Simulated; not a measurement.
# CsAu: a two-dimensional strain map, part 3 of 4

The task, for CsAu: strain the cell in the xy plane and along z independently.

DFT PBEsol, scalar-relativistic, plane waves, PAW.

### 31 Changing settings: ecutrho_ratio 4, accuracy medium, ecutwfc left out

input.yaml reads:

```yaml
crystal:
  lattice:
    - [4.258, 0.0, 0.0]
    - [0.0, 4.258, 0.0]
    - [0.0, 0.0, 4.15155]
  atoms:
    - { symbol: Cs, position: [0.5, 0.5, 0.5] }
    - { symbol: Au, position: [0.0, 0.0, 0.0] }
basis:
  ecutrho_ratio: 4
kpoints:
  mp_grid: { grid: [6, 6, 6] }
hamiltonian:
  xc: pbesol
scf:
  occupations: { method: gaussian, width: 0.05 }
output:
  forces: true
  eigenvalues: true
  stress: true
accuracy: medium
```

Started as:

```bash
$ dft run input.yaml --threads 1 --pin off --max-ram 1228MiB --backend cpu --events-out ev --progress --plain --runs-dir out
```

The log of the run, cut to the lines that bear on the results:

```text
Warning: RAYON_NUM_THREADS=1 ignored (pool sized by the plan → 1); use --threads N
[...]
Pseudopotentials: kind: paw
Pseudopotential: Cs, paw, valence charge 9, recommended cutoff 420 eV (normal), Cs.paw
Pseudopotential: Au, paw, valence charge 19, recommended cutoff 420 eV (normal), Au.paw
Functional definition: PBEsol
[...]
Crystal: 2 atoms, lattice volume = 75.270 Å³
[...]
  atom   2  Au     0.00000000     0.00000000     0.00000000
[...]
--- Stress (GPa, compression-positive) ---
       -0.668101       0.000000       0.000000
        0.000000      -0.668101       0.000000
        0.000000       0.000000      -0.373038
  P = ⅓ Tr σ = -0.5697 GPa (-5.697 kbar)
--- Band table (eV; the first three rows and the last of 40) ---
  k-point 0: bands = ["-96.4030", "-47.8113", "-47.8113", "-47.8019", "-14.1619", "-0.7042", "-0.7042", "-0.6418", "4.1017", "4.6617", "4.6685", "5.0855", "5.1220", "5.1220", "11.2327", "11.2503", "13.6661", "13.6661"]
[...]
```

It took 1.3 s on 1 thread of an x86-64 CPU, shared host; peak memory 0.42 GiB.

```tsv
run	ending	energy change	pressure (GPa)	gap (eV)	force (eV/Å)	cycles	time
step 30	converged	0	-0.6	0.83	0.00	6	1.2 s
variant	converged	0.0 meV/atom	-0.6	0.83	0.00	6	1.3 s
```

The changed keys (ecutrho_ratio, accuracy and ecutwfc) make no visible difference here (energy 0.0 meV/atom).

### 32 At p = 0.000, q = 0.025

input.yaml reads:

```yaml
crystal:
  lattice:
    - [4.258, 0.0, 0.0]
    - [0.0, 4.258, 0.0]
    - [0.0, 0.0, 4.36445]
  atoms:
    - { symbol: Cs, position: [0.5, 0.5, 0.5] }
    - { symbol: Au, position: [0.0, 0.0, 0.0] }
basis:
  ecutwfc: 420
kpoints:
  mp_grid: { grid: [6, 6, 6] }
hamiltonian:
  xc: pbesol
scf:
  occupations: { method: gaussian, width: 0.05 }
output:
  forces: true
  stress: true
  eigenvalues: true
```

Started as:

```bash
$ dft run input.yaml --threads 1 --pin off --max-ram 1228MiB --backend cpu --events-out ev --progress --plain --runs-dir out
```

The log of the run, cut to the lines that bear on the results:

```text
Warning: RAYON_NUM_THREADS=1 ignored (pool sized by the plan → 1); use --threads N
[...]
[... 4 set-up lines as earlier in the session ...]
[...]
Crystal: 2 atoms, lattice volume = 79.130 Å³
[...]
  atom   2  Au     0.00000000    -0.00000000     0.00000000
[...]
--- Stress (GPa, compression-positive) ---
       -0.985135       0.000000       0.000000
        0.000000      -0.985135       0.000000
        0.000000       0.000000      -1.292619
  P = ⅓ Tr σ = -1.0876 GPa (-10.876 kbar)
--- Band table (eV; the first three rows and the last of 40) ---
  k-point 0: bands = ["-96.8704", "-48.2823", "-48.2733", "-48.2733", "-14.7448", "-1.3298", "-1.2816", "-1.2816", "3.6656", "4.2388", "4.2453", "4.6272", "4.6272", "4.6589", "10.6689", "10.6791", "12.8461", "13.1533"]
[...]
```

Wall time 1.4 s (1 thread of an x86-64 CPU, shared host); peak memory 0.42 GiB.

### 33 At p = 0.025, q = -0.050

Changes to input.yaml since step 32:

```diff
@@ -2,5 +2,5 @@
   lattice:
-    - [4.258, 0.0, 0.0]
-    - [0.0, 4.258, 0.0]
-    - [0.0, 0.0, 4.36445]
+    - [4.36445, 0.0, 0.0]
+    - [0.0, 4.36445, 0.0]
+    - [0.0, 0.0, 4.0451]
   atoms:
```

Started as:

```bash
$ dft run input.yaml --threads 1 --pin off --max-ram 1228MiB --backend cpu --events-out ev --progress --plain --runs-dir out
```

The log of the run, cut to the lines that bear on the results:

```text
[...]
SCF converged after 6 iterations
Free energy (F): -18593.209306 eV
[...]
E sigma→0 (E₀):  -18593.209306 eV
Fermi energy:    7.430605 eV
[...]
--- Forces (eV/Å), atoms counted from 1 ---
  atom   1  Cs     0.00000000    -0.00000000     0.00000000
  atom   2  Au     0.00000000     0.00000000     0.00000000
[...]
--- Stress (GPa, compression-positive) ---
       -1.169035       0.000000       0.000000
        0.000000      -1.169035       0.000000
        0.000000       0.000000      -0.261940
  P = ⅓ Tr σ = -0.8667 GPa (-8.667 kbar)
--- Band table (eV; the first three rows and the last of 40) ---
  k-point 0: bands = ["-96.6140", "-48.0284", "-48.0284", "-48.0010", "-14.4597", "-1.0465", "-1.0465", "-0.8586", "3.8886", "4.4652", "4.4844", "4.8292", "4.9388", "4.9388", "10.9117", "10.9715", "13.1145", "13.1145"]
[...]
```

It took 1.3 s on 1 thread of an x86-64 CPU, shared host; peak memory 0.42 GiB.

### 34 p = 0.025, q = 0.000

Changes to input.yaml since step 33:

```diff
@@ -4,3 +4,3 @@
     - [0.0, 4.36445, 0.0]
-    - [0.0, 0.0, 4.0451]
+    - [0.0, 0.0, 4.258]
   atoms:
```

Started as:

```bash
$ dft run input.yaml --threads 1 --pin off --max-ram 1228MiB --backend cpu --events-out ev --progress --plain --runs-dir out
```

The log of the run, cut to the lines that bear on the results:

```text
[...]
SCF converged after 6 iterations
Free energy (F): -18593.191961 eV
[...]
E sigma→0 (E₀):  -18593.191961 eV
Fermi energy:    6.863054 eV
[...]
--- Forces (eV/Å), atoms counted from 1 ---
  atom   1  Cs     0.00000000    -0.00000000    -0.00000000
  atom   2  Au     0.00000000     0.00000000     0.00000000
[...]
--- Stress (GPa, compression-positive) ---
       -1.393877      -0.000000       0.000000
       -0.000000      -1.393877      -0.000000
        0.000000      -0.000000      -1.088023
  P = ⅓ Tr σ = -1.2919 GPa (-12.919 kbar)
--- Band table (eV; the first three rows and the last of 40) ---
  k-point 0: bands = ["-97.0915", "-48.5007", "-48.5007", "-48.4920", "-15.0253", "-1.6076", "-1.6076", "-1.5601", "3.4617", "4.0377", "4.0439", "4.3931", "4.4247", "4.4247", "10.3973", "10.4119", "12.6032", "12.6032"]
[...]
```

Run time: 1.3 s. Hardware: 1 thread of an x86-64 CPU, shared host; peak memory 0.42 GiB.

### 35 Changing settings: ecutrho_ratio 6, n_extra_bands 1

Changes to input.yaml since step 34:

```diff
@@ -10,2 +10,3 @@
   ecutwfc: 420
+  ecutrho_ratio: 6
 kpoints:
@@ -16,5 +17,6 @@
   occupations: { method: gaussian, width: 0.05 }
+  n_extra_bands: 1
 output:
   forces: true
+  eigenvalues: true
   stress: true
-  eigenvalues: true
```

Started as:

```bash
$ dft run input.yaml --threads 1 --pin off --max-ram 1228MiB --backend cpu --events-out ev --progress --plain --runs-dir out
```

The log of the run, cut to the lines that bear on the results:

```text
Warning: RAYON_NUM_THREADS=1 ignored (pool sized by the plan → 1); use --threads N
scf.n_extra_bands = 1 over 14 filled bands (N_el = 28.0): the run solves 15 bands
[...]
[... 4 set-up lines as earlier in the session ...]
[...]
Crystal: 2 atoms, lattice volume = 81.108 Å³
[...]
  atom   2  Au     0.00000000     0.00000000     0.00000000
[...]
--- Stress (GPa, compression-positive) ---
       -1.393736      -0.000000       0.000000
       -0.000000      -1.393736      -0.000000
        0.000000      -0.000000      -1.087895
  P = ⅓ Tr σ = -1.2918 GPa (-12.918 kbar)
--- Band table (eV; the first three rows and the last of 40) ---
  k-point 0: bands = ["-97.0913", "-48.5005", "-48.5005", "-48.4918", "-15.0254", "-1.6077", "-1.6077", "-1.5602", "3.4617", "4.0379", "4.0441", "4.3933", "4.4249", "4.4249", "10.3973"]
[...]
```

Wall time 1.3 s (1 thread of an x86-64 CPU, shared host); peak memory 0.45 GiB.

```tsv
run	ending	energy change	pressure (GPa)	gap (eV)	force (eV/Å)	cycles	time
step 34	converged	0	-1.3	0.94	0.00	6	1.3 s
variant	converged	0.0 meV/atom	-1.3	0.94	0.00	6	1.3 s
```

Changing the numerical grids and band count leaves the energy as it was (0.0 meV/atom).

### 36 Point p = 0.025, q = 0.050

Changes to input.yaml since step 34:

```diff
@@ -4,3 +4,3 @@
     - [0.0, 4.36445, 0.0]
-    - [0.0, 0.0, 4.258]
+    - [0.0, 0.0, 4.4709]
   atoms:
```

Started as:

```bash
$ dft run input.yaml --threads 1 --pin off --max-ram 1228MiB --backend cpu --events-out ev --progress --plain --runs-dir out
```

The log of the run, cut to the lines that bear on the results:

```text
Warning: RAYON_NUM_THREADS=1 ignored (pool sized by the plan → 1); use --threads N
[...]
[... 4 set-up lines as earlier in the session ...]
[...]
Crystal: 2 atoms, lattice volume = 85.164 Å³
[...]
  atom   2  Au     0.00000000     0.00000000     0.00000000
[...]
--- Stress (GPa, compression-positive) ---
       -1.508317       0.000000       0.000000
        0.000000      -1.508317       0.000000
        0.000000       0.000000      -1.822142
  P = ⅓ Tr σ = -1.6129 GPa (-16.129 kbar)
--- Band table (eV; the first three rows and the last of 40) ---
  k-point 0: bands = ["-97.5104", "-48.9232", "-48.9148", "-48.9148", "-15.5653", "-2.1799", "-2.1438", "-2.1438", "3.0799", "3.6547", "3.6611", "3.9810", "3.9810", "4.0087", "9.8882", "9.8952", "11.8613", "12.1529"]
[...]
```

It took 1.4 s on 1 thread of an x86-64 CPU, shared host; peak memory 0.43 GiB.

### 37 A run with other settings

Changes to input.yaml since step 36:

```diff
@@ -9,3 +9,3 @@
 basis:
-  ecutwfc: 420
+  ecutwfc: "40 Ry/bohr"
 kpoints:
@@ -16,5 +16,6 @@
   occupations: { method: gaussian, width: 0.05 }
+  max_iter: 60
 output:
   forces: true
+  eigenvalues: true
   stress: true
-  eigenvalues: true
```

Started as:

```bash
$ dft run input.yaml --threads 1 --pin off --max-ram 1228MiB --backend cpu --events-out ev --progress --plain --runs-dir out
```

The log of the run:

```text
Error: YAML parse error: error: line 10 column 12: unknown unit factor `Ry/bohr`
  --> <input>:10:12
   |
 8 |     - { symbol: Au, position: [0.0, 0.0, 0.0] }
 9 | basis:
10 |   ecutwfc: "40 Ry/bohr"
   |            ^ unknown unit factor `Ry/bohr`
11 | kpoints:
12 |   mp_grid: { grid: [6, 6, 6] }
   |
```

Run time: 0.02 s. Hardware: 1 thread, shared host; peak memory 0.06 GiB.

### 38 Reading the log

The run ended at the input check. The line that matters: «line 10 column 12: unknown unit factor `Ry/bohr`»

In the input, basis.ecutwfc is 40 Ry/bohr. The unit is at fault.

Remedy: set basis.ecutwfc to 420.

### 39 Point p = 0.050, q = -0.025

Changes to input.yaml since step 36:

```diff
@@ -2,5 +2,5 @@
   lattice:
-    - [4.36445, 0.0, 0.0]
-    - [0.0, 4.36445, 0.0]
-    - [0.0, 0.0, 4.4709]
+    - [4.4709, 0.0, 0.0]
+    - [0.0, 4.4709, 0.0]
+    - [0.0, 0.0, 4.15155]
   atoms:
@@ -20 +20,5 @@
   eigenvalues: true
+  write_density: true
+  write_potential: true
+  elf: true
+  volumetric_format: npy
```

Started as:

```bash
$ dft run input.yaml --threads 1 --pin off --max-ram 1228MiB --backend cpu --events-out ev --progress --plain --runs-dir out
```

The log of the run:

```text
[... 31 lines left out ...]
SCF 1 converged in 6 iterations: F = -18593.165354 eV  dr2 = 3.97e-8
SCF converged after 6 iterations
Free energy (F): -18593.165354 eV
Harris-Foulkes:  -18593.165354 eV  (|F-HF|=1.97e-8)
Internal energy: -18593.165354 eV  (E = F + TS)
E sigma→0 (E₀):  -18593.165354 eV
Fermi energy:    6.639828 eV
--- Per-component energies (eV) ---
  E_band       = -478.743529
  E_kinetic    = 750.050146
  E_local      = -3413.623062  (includes V_loc(G=0)·N_el)
  E_nonlocal   = 108.151563
  E_hartree    = 1432.353263
  E_xc         = -398.642936
  E_vxc        = -399.758266  (∫ρ·V_xc dr)
  E_paw        = -14550.302781  (= ΣΔE_a)
  E_vpaw       = -388.258038  (= ΣTr[D̂ρ^β])
  E_aug_tail   = 0.001368  (compensation charges beyond the density's cutoff)
  E_ewald      = -2521.606555
  E_core_change = 0.453639  (= ΣΔE_core)
  E_smearing   = -0.000000  (= −TS)
  E_closure    = 0.000000  (closes the sum)
  Σ components = -18593.165354   (vs F -18593.165354, Δ=0.00e0)
--- Forces (eV/Å), atoms counted from 1 ---
  atom   1  Cs     0.00000000     0.00000000     0.00000000
  atom   2  Au     0.00000000     0.00000000     0.00000000
  max |Σ_I F_I| component: 1.34e-29 eV/Å
--- Stress (GPa, compression-positive) ---
       -1.791061       0.000000       0.000000
        0.000000      -1.791061       0.000000
        0.000000       0.000000      -0.871770
  P = ⅓ Tr σ = -1.4846 GPa (-14.846 kbar)
--- Band table (eV; the first three rows and the last of 40) ---
  k-point 0: bands = ["-97.2799", "-48.6950", "-48.6950", "-48.6695", "-15.3015", "-1.9173", "-1.9173", "-1.7741", "3.2774", "3.8600", "3.8769", "4.1648", "4.2597", "4.2597", "10.1019", "10.1577", "12.0980", "12.0980"]
  k-point 1: bands = ["-97.2799", "-48.6950", "-48.6950", "-48.6696", "-15.2846", "-2.0344", "-1.8975", "-1.8975", "3.6431", "3.8856", "3.9877", "4.1749", "4.2444", "4.2444", "10.0758", "10.1973", "11.5120", "11.5120"]
  k-point 2: bands = ["-97.2799", "-48.6950", "-48.6950", "-48.6700", "-15.2503", "-2.4882", "-1.8573", "-1.8573", "3.9377", "4.1350", "4.1952", "4.2169", "4.2169", "4.6184", "8.4675", "10.2889", "10.6726", "10.6726"]
  k-point 39: bands = ["-97.2799", "-48.6952", "-48.6952", "-48.6701", "-15.1778", "-2.4877", "-2.2324", "-2.2324", "4.2031", "4.2031", "4.2078", "4.3756", "4.4738", "6.1899", "7.8179", "7.8179", "7.9513", "14.5378"]
```

Wall time 1.7 s (1 thread of an x86-64 CPU, shared host); peak memory 0.42 GiB.

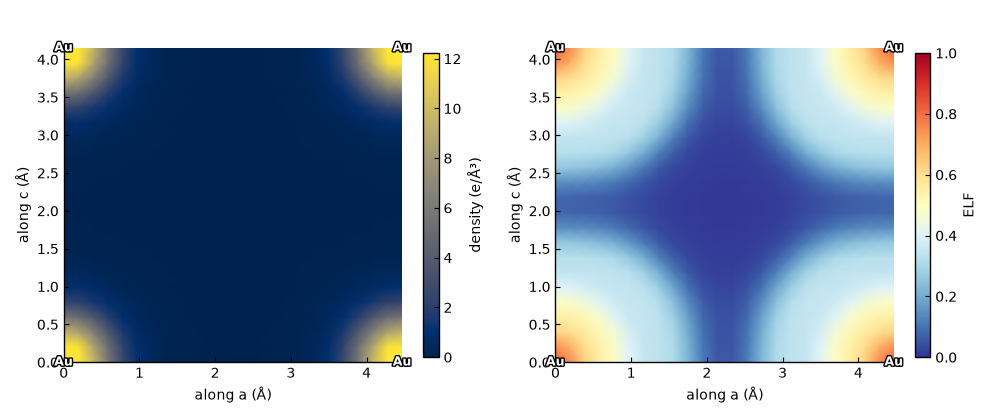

Density (left) and ELF (right) in a lattice plane of the grid's cell (edges 4.47 and 4.15 Å, at 0.000 of the third edge), which holds Au. Only atoms in the plane are labelled; the density scale stops at 12.23 e/Å³. Both are smooth fields of the valence electrons: close to the nuclei they are not physical.

### 40 Variant: lower_state_search light, eigensolver.kind davidson

Changes to input.yaml since step 39:

```diff
@@ -16,9 +16,7 @@
   occupations: { method: gaussian, width: 0.05 }
+  lower_state_search: light
+  eigensolver: { kind: davidson }
 output:
   forces: true
+  eigenvalues: true
   stress: true
-  eigenvalues: true
-  write_density: true
-  write_potential: true
-  elf: true
-  volumetric_format: npy
```

Started as:

```bash
$ dft run input.yaml --threads 1 --pin off --max-ram 1228MiB --backend cpu --events-out ev --progress --plain --runs-dir out
```

The log of the run, cut to the lines that bear on the results:

```text
Warning: RAYON_NUM_THREADS=1 ignored (pool sized by the plan → 1); use --threads N
[...]
[... 4 set-up lines as earlier in the session ...]
[...]
Crystal: 2 atoms, lattice volume = 82.985 Å³
[...]
  atom   2  Au     0.00000000    -0.00000000     0.00000000
[...]
--- Stress (GPa, compression-positive) ---
       -1.790791       0.000000       0.000000
        0.000000      -1.790791       0.000000
        0.000000       0.000000      -0.871533
  P = ⅓ Tr σ = -1.4844 GPa (-14.844 kbar)
--- Band table (eV; the first three rows and the last of 40) ---
  k-point 0: bands = ["-97.2795", "-48.6945", "-48.6945", "-48.6690", "-15.3017", "-1.9174", "-1.9174", "-1.7743", "3.2776", "3.8604", "3.8773", "4.1652", "4.2601", "4.2601", "10.1020", "10.1578", "12.0981"]
[...]
```

It took 1.9 s on 1 thread of an x86-64 CPU, shared host; peak memory 0.4 GiB.

```tsv
run	ending	energy change	pressure (GPa)	gap (eV)	force (eV/Å)	cycles	time
step 39	converged	0	-1.5	0.90	0.00	6	1.7 s
variant	converged	0.0 meV/atom	-1.5	0.90	0.00	6	1.9 s
```

The changed input (search for lower states and solver) leaves the energy the same to the digits printed.

### 41 At p = 0.050, q = 0.025

Changes to input.yaml since step 39:

```diff
@@ -4,3 +4,3 @@
     - [0.0, 4.4709, 0.0]
-    - [0.0, 0.0, 4.15155]
+    - [0.0, 0.0, 4.36445]
   atoms:
@@ -20,5 +20 @@
   eigenvalues: true
-  write_density: true
-  write_potential: true
-  elf: true
-  volumetric_format: npy
```

Started as:

```bash
$ dft run input.yaml --threads 1 --pin off --max-ram 1228MiB --backend cpu --events-out ev --progress --plain --runs-dir out
```

The log of the run, cut to the lines that bear on the results:

```text
Warning: RAYON_NUM_THREADS=1 ignored (pool sized by the plan → 1); use --threads N
[...]
[... 4 set-up lines as earlier in the session ...]
[...]
Crystal: 2 atoms, lattice volume = 87.241 Å³
[...]
  atom   2  Au     0.00000000     0.00000000     0.00000000
[...]
--- Stress (GPa, compression-positive) ---
       -1.839005       0.000000       0.000000
        0.000000      -1.839005       0.000000
        0.000000       0.000000      -1.530340
  P = ⅓ Tr σ = -1.7361 GPa (-17.361 kbar)
--- Band table (eV; the first three rows and the last of 40) ---
  k-point 0: bands = ["-97.7088", "-49.1191", "-49.1191", "-49.1109", "-15.8253", "-2.4382", "-2.4382", "-2.4026", "2.9010", "3.4727", "3.4787", "3.7710", "3.7986", "3.7986", "9.6415", "9.6543", "11.6480", "11.6480"]
[...]
```

It took 1.3 s on 1 thread of an x86-64 CPU, shared host; peak memory 0.43 GiB.

### 42 p = -0.025, q = -0.025

Changes to input.yaml since step 41:

```diff
@@ -2,5 +2,5 @@
   lattice:
-    - [4.4709, 0.0, 0.0]
-    - [0.0, 4.4709, 0.0]
-    - [0.0, 0.0, 4.36445]
+    - [4.15155, 0.0, 0.0]
+    - [0.0, 4.15155, 0.0]
+    - [0.0, 0.0, 4.15155]
   atoms:
```

Started as:

```bash
$ dft run input.yaml --threads 1 --pin off --max-ram 1228MiB --backend cpu --events-out ev --progress --plain --runs-dir out
```

The log of the run, cut to the lines that bear on the results:

```text
[...]
SCF converged after 6 iterations
Free energy (F): -18593.233550 eV
[...]
E sigma→0 (E₀):  -18593.233550 eV
Fermi energy:    8.270787 eV
[...]
--- Forces (eV/Å), atoms counted from 1 ---
  atom   1  Cs     0.00000000     0.00000000    -0.00000000
  atom   2  Au    -0.00000000    -0.00000000     0.00000000
[...]
--- Stress (GPa, compression-positive) ---
        0.130914       0.000000       0.000000
        0.000000       0.130914       0.000000
        0.000000       0.000000       0.130914
  P = ⅓ Tr σ = 0.1309 GPa (1.309 kbar)
--- Band table (eV; the first three rows and the last of 20) ---
  k-point 0: bands = ["-95.9033", "-47.3078", "-47.3078", "-47.3078", "-13.5478", "-0.0340", "-0.0340", "-0.0340", "4.5783", "5.1139", "5.1139", "5.6129", "5.6129", "5.6129", "11.8508", "11.8508", "14.5492", "14.5492"]
[...]
```

It took 0.85 s on 1 thread of an x86-64 CPU, shared host; peak memory 0.39 GiB.

### 43 At p = -0.025, q = 0.025

Changes to input.yaml since step 42:

```diff
@@ -4,3 +4,3 @@
     - [0.0, 4.15155, 0.0]
-    - [0.0, 0.0, 4.15155]
+    - [0.0, 0.0, 4.36445]
   atoms:
```

Started as:

```bash
$ dft run input.yaml --threads 1 --pin off --max-ram 1228MiB --backend cpu --events-out ev --progress --plain --runs-dir out
```

The log of the run, cut to the lines that bear on the results:

```text
[...]
SCF converged after 6 iterations
Free energy (F): -18593.223599 eV
[...]
E sigma→0 (E₀):  -18593.223599 eV
Fermi energy:    7.677622 eV
[...]
--- Forces (eV/Å), atoms counted from 1 ---
  atom   1  Cs     0.00000000    -0.00000000     0.00000000
  atom   2  Au     0.00000000    -0.00000000     0.00000000
[...]
--- Stress (GPa, compression-positive) ---
       -0.377642       0.000000       0.000000
        0.000000      -0.377642       0.000000
        0.000000       0.000000      -0.980319
  P = ⅓ Tr σ = -0.5785 GPa (-5.785 kbar)
--- Band table (eV; the first three rows and the last of 40) ---
  k-point 0: bands = ["-96.3926", "-47.8101", "-47.7914", "-47.7914", "-14.1626", "-0.7542", "-0.6420", "-0.6420", "4.1059", "4.6684", "4.6813", "5.0996", "5.0996", "5.1677", "11.2254", "11.2463", "13.3765", "14.0011"]
[...]
```

Run time: 1.3 s. Hardware: 1 thread of an x86-64 CPU, shared host; peak memory 0.39 GiB.

### 44 p = 0.025, q = -0.025

Changes to input.yaml since step 43:

```diff
@@ -2,5 +2,5 @@
   lattice:
-    - [4.15155, 0.0, 0.0]
-    - [0.0, 4.15155, 0.0]
-    - [0.0, 0.0, 4.36445]
+    - [4.36445, 0.0, 0.0]
+    - [0.0, 4.36445, 0.0]
+    - [0.0, 0.0, 4.15155]
   atoms:
@@ -20 +20,5 @@
   eigenvalues: true
+  write_density: true
+  write_potential: true
+  elf: true
+  volumetric_format: npy
```

Started as:

```bash
$ dft run input.yaml --threads 1 --pin off --max-ram 1228MiB --backend cpu --events-out ev --progress --plain --runs-dir out
```

The log of the run, cut to the lines that bear on the results:

```text
[...]
SCF converged after 6 iterations
Free energy (F): -18593.203244 eV
[...]
E sigma→0 (E₀):  -18593.203244 eV
Fermi energy:    7.134531 eV
[...]
--- Forces (eV/Å), atoms counted from 1 ---
  atom   1  Cs     0.00000000    -0.00000000    -0.00000000
  atom   2  Au     0.00000000     0.00000000     0.00000000
[...]
--- Stress (GPa, compression-positive) ---
       -1.296960      -0.000000       0.000000
       -0.000000      -1.296960      -0.000000
        0.000000      -0.000000      -0.690957
  P = ⅓ Tr σ = -1.0950 GPa (-10.950 kbar)
--- Band table (eV; the first three rows and the last of 40) ---
  k-point 0: bands = ["-96.8605", "-48.2723", "-48.2723", "-48.2544", "-14.7458", "-1.3303", "-1.3303", "-1.2213", "3.6695", "4.2447", "4.2573", "4.6043", "4.6723", "4.6723", "10.6515", "10.6868", "12.8509", "12.8509"]
[...]
```

It took 1.7 s on 1 thread of an x86-64 CPU, shared host; peak memory 0.41 GiB.

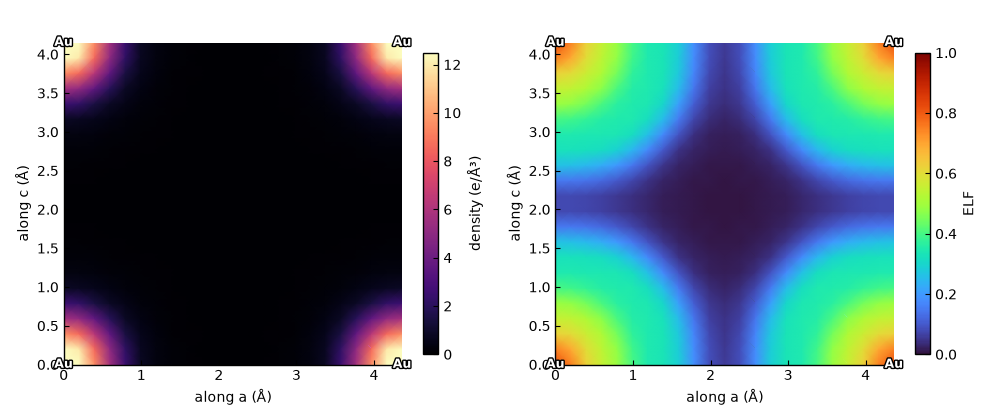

Density (left) and ELF (right) in a lattice plane of the grid's cell (edges 4.36 and 4.15 Å, at 0.000 of the third edge), which holds Au. Only atoms in the plane are labelled; the density scale stops at 12.49 e/Å³. Both are smooth fields of the valence electrons: close to the nuclei they are not physical.

(Part 3 of 4 ends here.)
